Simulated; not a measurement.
## Mg$_{4}$HO$_{8}$ (charge +1): single-point calculation

- system: Mg$_{4}$HO$_{8}$ (defect cell, 13 atoms in the cell, total charge +1)
- method: DFT PBE, scalar-relativistic, plane waves, PAW, PAW set soft_1, no spin polarisation

The structure derives from a Materials Project entry. Figures and captions count atoms from 1; the log counts them from 0 in places.

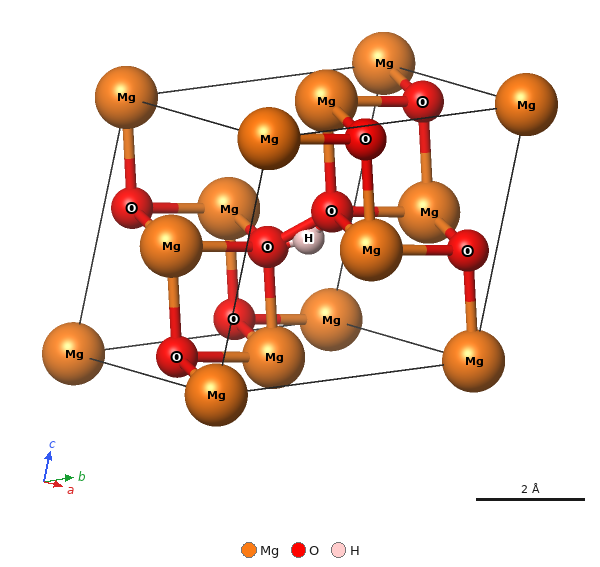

Figure 1. The structure as given in the input (ball-and-stick view of the cell of the calculation, seen at an oblique angle). An atom can appear more than once, as a periodic image. Near neighbours in the periodic cell (some may lie outside the picture): Mg has 6 O at 2.10 Å; O has 1 H at 0.79 Å, 3 Mg at 2.10 Å and 1 O at 1.49 Å; O has 3 Mg at 2.10 Å and 1 O at 1.49 Å; H has 2 O at 0.79 Å.

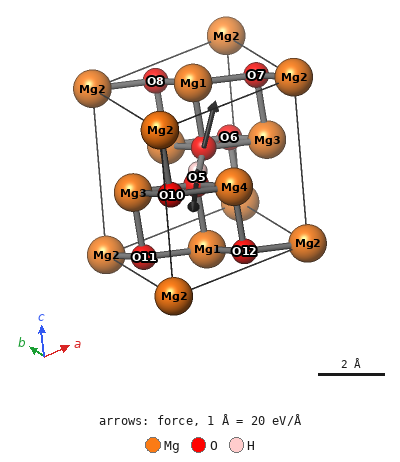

Figure 2. Forces on the atoms as black arrows (ball-and-stick view of the cell of the calculation, seen slightly off an axis; atoms are numbered from 1 in the order of the input); the smallest are left out. The largest act on O9 (31.85 eV/Å); O5 (31.82 eV/Å); H13 (20.10 eV/Å). The geometry is not a stationary point of this energy.

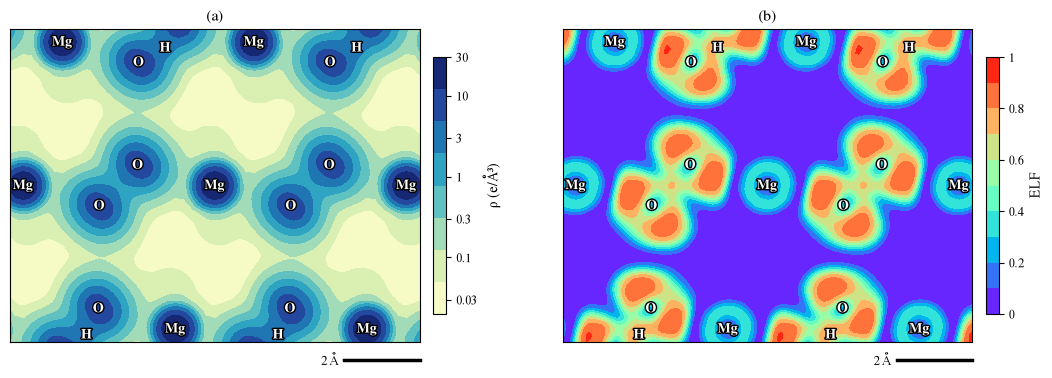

Figure 3. (a) valence pseudo-density; (b) ELF on the (101̄) plane of the calculation cell. Atoms in the plane: Mg, O and H. O–H (0.79 Å): ρ is about 4.8 e/Å³ halfway, with its minimum of 3.9 e/Å³ about 0.6 Å from O; the ELF climbs to about 0.75 towards the hydrogen, as it does in any bond to H. O–O (1.49 Å): the density is about 1.7 e/Å³ at the midpoint; the ELF peaks at about 0.70 between the atoms. Mg–O (2.10 Å): the density is about 0.33 e/Å³ at the midpoint; the ELF is about 0.40 at the midpoint. Away from the nuclei the density in this plane falls to 0.02 e/Å³ at its lowest. Core electrons are frozen (PAW), so the fields are smoothed inside the atomic spheres.

These pictures come from the run below.

**The input**
```yaml
crystal:
  lattice:
    - [-3.2061686422, -1.8510823286, 3.4867686335]
    - [3.2061686422, -1.8510823286, 3.4867686335]
    - [0.0, 3.7021646573, 3.4867686335]
  atoms:
    - { symbol: Mg, position: [0.5, 0.5, 0.0] }
    - { symbol: Mg, position: [0.0, 0.0, 0.0] }
    - { symbol: Mg, position: [0.0, 0.5, 0.5] }
    - { symbol: Mg, position: [0.5, 0.0, 0.5] }
    - { symbol: O, position: [0.4288833844, 0.4288833844, 0.4288833844] }
    - { symbol: O, position: [0.9288833844, 0.9288833844, 0.4288833844] }
    - { symbol: O, position: [0.9288833844, 0.4288833844, 0.9288833844] }
    - { symbol: O, position: [0.4288833844, 0.9288833844, 0.9288833844] }
    - { symbol: O, position: [0.5711166156, 0.5711166156, 0.5711166156] }
    - { symbol: O, position: [0.0711166156, 0.0711166156, 0.5711166156] }
    - { symbol: O, position: [0.0711166156, 0.5711166156, 0.0711166156] }
    - { symbol: O, position: [0.5711166156, 0.0711166156, 0.0711166156] }
    - { symbol: H, position: [0.5000094114, 0.541676078, 0.4583427447] }
total_charge: 1
basis:
  ecutwfc: 420
kpoints:
  mp_grid: { grid: [6, 6, 6] }
hamiltonian:
  xc: pbe
  pseudopotentials: { kind: paw, paw: { folder: soft_1 } }
scf:
  occupations: { method: gaussian, width: 0.05 }
output:
  forces: true
  stress: true
  eigenvalues: true
  write_density: true
  write_potential: true
  elf: true
  volumetric_format: npy
```

Run as:
```bash
dft run input.yaml --threads 4 --pin off --max-ram 8192MiB --backend cpu --events-out ev --progress --plain --runs-dir out
```

**What the program printed**
```
Warning: at least one further symmetry operation maps every atom of the structure, as the run holds it, onto an atom to within 3.01e-5 (fractional), and is not used: no operation is sought that the atoms, as the run holds them, miss by more than 2.00e-5, twice crystal.symmetry.tolerance (1.0e-5). The run uses 1 unitary operations. The run imposes no operation that its atoms and lattice do not hold. Figures that only the operations left out would make equal are not made equal, and some can differ by far more than the structure misses those operations by: interpolated phonon frequencies and what the tetrahedron methods give by atom among them (crystal.symmetry.tolerance lists what is known). If the more symmetric structure is meant (of a frozen-density pass: in the run whose state it reads), write the positions to more decimals or symmetrise them. If the atoms are displaced on purpose, the operation is rightly left out
Engine: dft, aarch64-unknown-linux-gnu
Pseudopotentials: kind: paw
Pseudopotential: Mg, paw, valence charge 10, recommended cutoff 420 eV (normal), [file]
Pseudopotential: O, paw, valence charge 6, recommended cutoff 420 eV (normal), [file]
Pseudopotential: H, paw, valence charge 1, recommended cutoff 420 eV (normal), [file]
Functional definition: PBE
  parameter kappa = 0.804
  parameter beta = 0.06672455060314922
  exchange = pbe_x(kappa = kappa, mu = beta*pi^2/3)
  correlation = pbe_c(beta = beta)
Crystal: 13 atoms, lattice volume = 124.161 Å³
Basis set: ecut = 420 eV, 2471 PW (Γ), exchange–correlation on 72×72×72 points (8 copies of the dense FFT grid, shifted against one another)
Bands: 57, of which v1, the nominal top of the filled ones, is band 44 counted from 1 (43 counted from 0)
Symmetry: 1 space group operations
Space group: P1 (ITA 1), of the structure as read, at distance tolerance 5.0e-5 Å
k-points: 112 of 216 (time reversal used)
Non-local potential: Mg, projectors of the file, l = 0: 3, l = 1: 2, l = 2: 1
Non-local potential: O, projectors of the file, l = 0: 2, l = 1: 2, l = 2: 1
Non-local potential: H, projectors of the file, l = 0: 2, l = 1: 1
PAW form: soft (Blöchl's): semilocal exchange-correlation on the pseudo side does not see the compensation charge
PAW one-centre angular grid: Mg, 110 points (default); XC on 64 Gauss nodes
PAW one-centre angular grid: O, 110 points (default); XC on 64 Gauss nodes
PAW one-centre angular grid: H, 110 points (default); XC on 64 Gauss nodes
Initial density: superposition of atomic densities (chi_scale 0.1, normalization cell, long waves kept (reshape's long-wave potential 0.01 eV rms))
Initial wavefunctions: pseudopotential atomic-orbital guess
Functional: x = pbe(κ = 0.804, μ = 0.2195149727645171), c = pbe(β = 0.06672455060314922)
SCF iter   1: F=—  HF=-12253.676925 eV  |F-HF|=—  |Δ(HF+E_count)|=         —  Δρ=1.49e-1  dr2=1.60e1  ethr=3.10e-3  ⟨swp⟩=5.0  Hψ=24928  notcnv=0  defer=310
preconditioner: auto → Resta (q_TF=auto, 2.576 Å⁻¹)  ε∞=3.7  [insulator: Δε(μ)=0.081 eV  Ē_g=14.921 eV  σ=0.050 eV  W_gap=0.75  n_scr=32 (ndim 8)  ℏωp=24.5 eV  f_vac=0.000  D(μ)=0.11/eV (n_scr^D=0)  ε∞_Penn≈3.7]
SCF iter   2: F=—  HF=-12249.373111 eV  |F-HF|=—  |Δ(HF+E_count)|=    4.30e0  Δρ=7.42e-2  dr2=4.54e0  ethr=3.10e-3  ⟨swp⟩=2.7  Hψ=12639  notcnv=0  defer=905
SCF iter   3: F=—  HF=-12248.106585 eV  |F-HF|=—  |Δ(HF+E_count)|=    1.27e0  Δρ=1.03e-2  dr2=1.58e-1  ethr=3.10e-3  ⟨swp⟩=3.0  Hψ=10946  notcnv=0  defer=905
SCF iter   4: F=—  HF=-12248.109613 eV  |F-HF|=—  |Δ(HF+E_count)|=   3.03e-3  Δρ=2.93e-3  dr2=9.37e-3  ethr=1.80e-4  ⟨swp⟩=2.0  Hψ=10032  notcnv=0  defer=944
SCF iter   5: F=—  HF=-12248.116179 eV  |F-HF|=—  |Δ(HF+E_count)|=   6.57e-3  Δρ=7.60e-4  dr2=6.98e-4  ethr=1.06e-5  ⟨swp⟩=2.0  Hψ=10546  notcnv=0  defer=944
SCF iter   6: F=—  HF=-12248.116898 eV  |F-HF|=—  |Δ(HF+E_count)|=   7.19e-4  Δρ=2.00e-4  dr2=3.02e-5  ethr=7.94e-7  ⟨swp⟩=2.1  Hψ=9806  notcnv=0  defer=944
SCF iter   7: F=—  HF=-12248.118190 eV  |F-HF|=—  |Δ(HF+E_count)|=   1.29e-3  Δρ=5.69e-5  dr2=4.02e-6  ethr=3.43e-8  ⟨swp⟩=2.0  Hψ=10368  notcnv=0  defer=944
SCF iter   8: F=—  HF=-12248.118192 eV  |F-HF|=—  |Δ(HF+E_count)|=   1.55e-6  Δρ=1.37e-5  dr2=1.60e-7  ethr=4.57e-9  ⟨swp⟩=2.0  Hψ=9878  notcnv=0  defer=944
SCF iter   9: F=-12248.118192 eV  HF=-12248.118192 eV  |F-HF|=3.15e-10  |Δ(HF+E_count)|=   7.53e-8  Δρ=3.89e-6  dr2=1.35e-8  ethr=1.14e-10  ⟨swp⟩=15.8  Hψ=49955  notcnv=0
SCF 1 converged in 9 iterations: F = -12248.118192 eV  dr2 = 1.35e-8
  greatest PAW one-centre occupation: 1.000 electrons in one spin orbital (limit 2), on the Mg atom at site 2 (counted from 0), in its partial waves of l = 0
SCF converged after 9 iterations
Free energy (F): -12248.118192 eV
Harris-Foulkes:  -12248.118192 eV  (|F-HF|=3.15e-10)
Internal energy: -12248.118178 eV  (E = F + TS)
E sigma→0 (E₀):  -12248.118185 eV
Entropy (-TS):   -0.000014 eV (-0.001 meV/atom)
Fermi energy:    6.685516 eV
--- Per-component energies (eV) ---
  E_band       = -1439.037962
  E_kinetic    = 1651.970877
  E_local      = -9006.788184  (includes V_loc(G=0)·N_el)
  E_nonlocal   = 1204.012770
  E_hartree    = 3052.774865
  E_xc         = -684.088175
  E_vxc        = -874.149122  (∫ρ·V_xc dr)
  E_paw        = -2505.230252  (= ΣΔE_a)
  E_vpaw       = -519.634082  (= ΣTr[D̂ρ^β])
  E_aug_tail   = 0.004275  (compensation charges beyond the density's cutoff)
  E_ewald      = -5960.774353
  E_smearing   = -0.000014  (= −TS)
  E_closure    = 0.000000  (closes the sum)
  E_deformation_potential = 14.429620  (in the stress; not in F)
  Σ components = -12248.118192   (vs F -12248.118192, Δ=0.00e0)
--- Forces (eV/Å), atoms counted from 1 ---
  atom   1  Mg    -0.08008908    -0.30723634    -0.28613389
  atom   2  Mg     0.02855616    -0.04947087     0.00003397
  atom   3  Mg    -0.07691629     0.13319232     0.00007166
  atom   4  Mg     0.30620203    -0.08425225     0.28633489
  atom   5  O     -4.97779557     8.74474537   -30.18829432
  atom   6  O     -0.02719592     0.06845144     0.25783340
  atom   7  O      0.01263939     0.03361850     0.38929201
  atom   8  O     -0.06252799     0.03852647     0.32677567
  atom   9  O     -5.08984387     8.69281536    30.21155512
  atom  10  O     -0.03545434     0.00585730    -0.38931520
  atom  11  O     -0.04569667     0.05781465    -0.25783863
  atom  12  O     -0.00210635     0.07346394    -0.32677764
  atom  13  H     10.05024252   -17.40754975    -0.02353692
  max |Σ_I F_I| component: 2.39e-5 eV/Å
--- Stress (GPa, compression-positive) ---
        8.671278      -2.842233       0.310569
       -2.842232      11.952853       0.188529
        0.310569       0.188531      61.651574
  P = ⅓ Tr σ = 27.4252 GPa (274.252 kbar)
--- Band table (eV; the first three rows and the last of 112) ---
  k-point 0: bands = ["-66.9985", "-66.9974", "-66.9238", "-66.3612", "-33.8306", "-33.8187", "-33.7469", "-33.7406", "-33.7338", "-33.7304", "-33.7253", "-33.6640", "-33.6602", "-33.1329", "-33.1237", "-33.1236", "-22.2120", "-14.4010", "-13.9486", "-13.9375", "-10.6454", "-8.5128", "-8.5037", "-7.9687", "-4.2011", "-0.7287", "-0.3181", "-0.2111", "0.6746", "0.6863", "1.4230", "1.9460", "1.9834", "2.4052", "3.1584", "3.1718", "3.2986", "3.5668", "4.4866", "5.3747", "5.4594", "6.3017", "6.3263", "6.5998", "6.9747", "10.3310", "10.3352", "11.1936", "11.3991", "14.4606", "14.4862", "14.5085", "17.3625", "17.4648", "17.8122", "18.6383", "18.7942"]
  k-point 1: bands = ["-66.9984", "-66.9974", "-66.9238", "-66.3612", "-33.8298", "-33.8195", "-33.7465", "-33.7398", "-33.7340", "-33.7305", "-33.7263", "-33.6642", "-33.6602", "-33.1329", "-33.1238", "-33.1237", "-22.2099", "-14.3727", "-13.9656", "-13.9401", "-10.6499", "-8.5222", "-8.4893", "-8.0227", "-4.1604", "-0.7374", "-0.3714", "-0.1701", "0.6364", "0.7934", "1.5133", "1.9630", "2.0062", "2.3660", "3.0202", "3.0750", "3.3256", "3.5878", "4.5303", "5.3265", "5.5056", "6.1702", "6.3118", "6.5216", "7.0595", "10.3644", "10.3900", "11.0772", "11.7619", "14.4679", "14.7171", "14.7568", "17.2220", "17.3286", "17.6519", "18.4164", "18.5713"]
  k-point 2: bands = ["-66.9982", "-66.9977", "-66.9238", "-66.3612", "-33.8275", "-33.8215", "-33.7455", "-33.7378", "-33.7345", "-33.7308", "-33.7286", "-33.6645", "-33.6604", "-33.1329", "-33.1241", "-33.1237", "-22.2055", "-14.3013", "-14.0287", "-13.9310", "-10.6590", "-8.5442", "-8.4352", "-8.1512", "-4.0799", "-0.7568", "-0.4513", "-0.0363", "0.4850", "0.9943", "1.7282", "1.9800", "2.0474", "2.3877", "2.6780", "2.9147", "3.3556", "3.6111", "4.6073", "5.2201", "5.6476", "5.9206", "6.2702", "6.3594", "7.1890", "10.4247", "10.5386", "10.9523", "12.5099", "14.1912", "15.3391", "15.4119", "16.8935", "17.0220", "17.3839", "18.0740", "18.3184"]
  k-point 111: bands = ["-66.9985", "-66.9974", "-66.9238", "-66.3612", "-33.8335", "-33.8175", "-33.7466", "-33.7416", "-33.7342", "-33.7314", "-33.7248", "-33.6641", "-33.6603", "-33.1331", "-33.1239", "-33.1238", "-22.1872", "-14.0531", "-14.0368", "-14.0335", "-10.8615", "-8.9501", "-8.1331", "-8.1249", "-4.0121", "-0.9265", "-0.6651", "0.1101", "0.1116", "0.7615", "1.4638", "1.9002", "1.9976", "2.9961", "3.0013", "3.0709", "3.5475", "3.8971", "5.4904", "5.5696", "5.5732", "5.5834", "6.4623", "6.5273", "6.7712", "9.7795", "10.9662", "10.9761", "11.5293", "15.3036", "15.3205", "15.3671", "15.9178", "16.4524", "16.5710", "17.1667", "19.1506"]
```

**Results in brief**

```json
{"quantity": "outcome", "value": "converged"}
{"quantity": "electrons treated", "value": "88"}
{"quantity": "free energy", "value": "−12248.1182 eV"}
{"quantity": "Fermi energy", "value": "6.686 eV"}
{"quantity": "gap on the k-point mesh", "value": "0.17 eV"}
{"quantity": "pressure", "value": "27.43 GPa"}
{"quantity": "largest force (length of the vector)", "value": "31.847 eV/Å"}
{"quantity": "hardware", "value": "4 threads of Arm Neoverse N1, 98 GiB of memory available, shared host"}
{"quantity": "wall time", "value": "54 s (CPU time 3.5 min)"}
{"quantity": "peak memory", "value": "0.8 GiB"}
```

The cell is charged and computed with a neutralising background, so its energy and pressure depend on the cell and aren't those of a real crystal.
